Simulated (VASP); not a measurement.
# Bands of LaSb along high-symmetry lines, by element

LaSb in the cubic space group Fm3̄m, with a = 6.312 Å. Computed with LDA in VASP (10 × 10 × 10 k-points). The size of the dots shows how much of each state lies on each element, as shares of the weight projected on atoms.

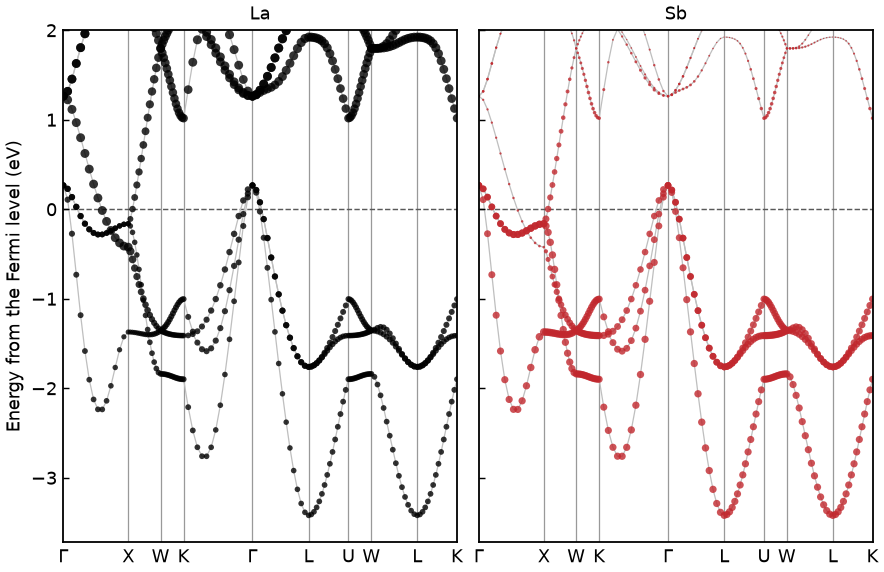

Within 0.3 eV of the Fermi level the states on these lines have 52 % of their weight on Sb and 48 % on La. Spin–orbit coupling is left out; with Sb in the crystal it would split and shift some of these bands, gaps included.

The run (VASP, SCF and bands, LDA, LaSb, 2 atoms, k-mesh 10×10×10, cutoff 400 eV) took 32 s on 2 MPI ranks of Intel Xeon 6975P-C (Granite Rapids), shared host.
